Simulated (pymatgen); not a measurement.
# The Debye–Waller factor in a powder pattern: In₃Co

In₃Co (space group P4₂/mnm, No. 136); a = 6.834 Å and c = 7.092 Å. The lines were computed for Co Kα radiation (1.7903 Å) by kinematic theory, once with the atoms at rest and then with B factors that average 0.58 Å², 1.17 Å² and 2.34 Å². Each pattern is scaled to its strongest line; the right panel compares each line with its height for atoms at rest, relative to the line at the lowest angle.

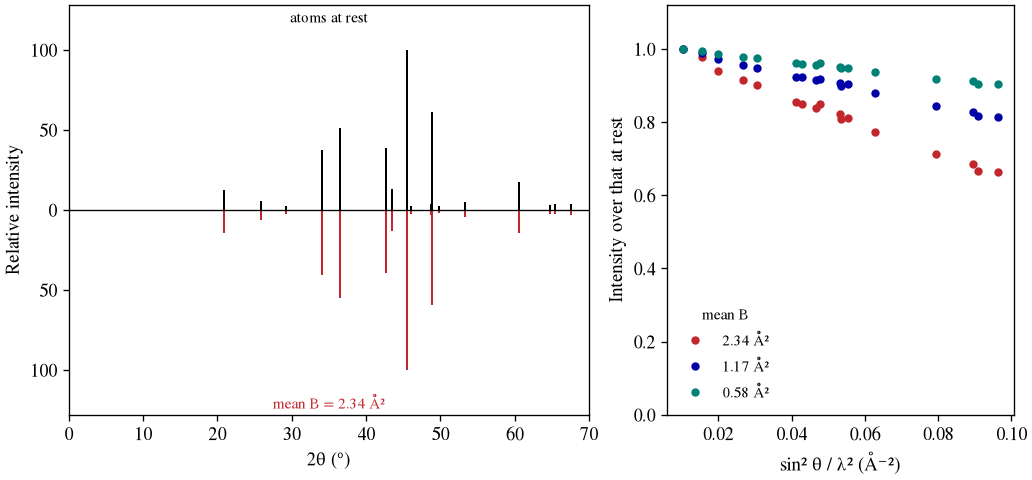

Thermal motion leaves every line where it is and weakens it by exp(−2B sin² θ/λ²), the more the higher the angle. (330) at 67.52°, the line at the highest angle that all runs share, keeps 66 % of its intensity when B averages 2.34 Å², measured against (101) at 20.96°. The formula with that mean B gives 67 %.

Wall times of the underlying runs (pymatgen, X-ray powder pattern, In3Co): 4 runs, 1.4 to 1.5 s each, on 1 thread of Arm Neoverse V1, shared host.
